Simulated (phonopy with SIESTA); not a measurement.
# Vibrational modes of TlBi₂

TlBi₂ in the hexagonal space group P6/mmm; a = 5.612 Å and c = 3.296 Å. The arrows show how the atoms move in two of the vibrations at the zone centre; half a period later all arrows turn round. Modes computed with LDA in SIESTA and phonopy from the forces in 1 × 1 × 1 supercells with displaced atoms (9 × 9 × 14 k-points for the unit cell).

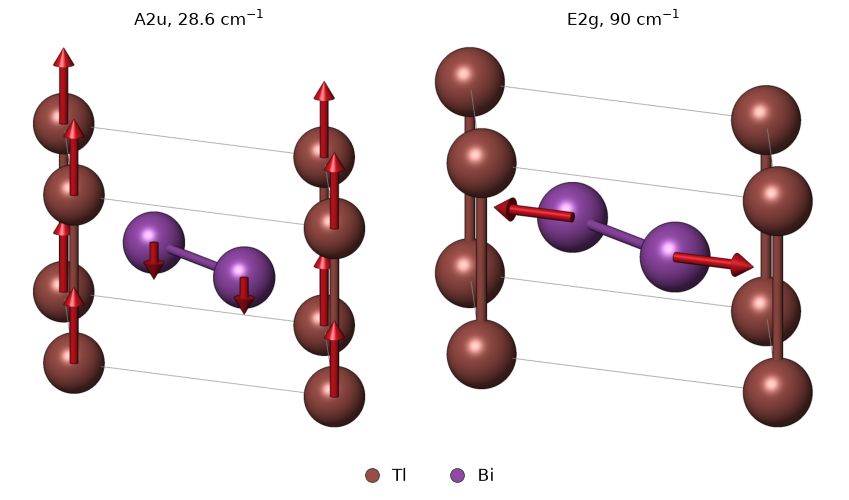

The A2u mode at 28.6 cm⁻¹: Tl has 67 % of the kinetic energy. The E2g mode at 90 cm⁻¹ is twofold, so the motion can also point elsewhere; in it only Bi atoms move.

Measured cost: 5.6 min on 4 threads of Intel Xeon at 2.50GHz (Skylake/Cascade Lake), shared host (SIESTA, forces on displaced supercells, LDA, TlBi2, 3 atoms, k-mesh 9×9×14, basis DZP, supercell 1×1×1).
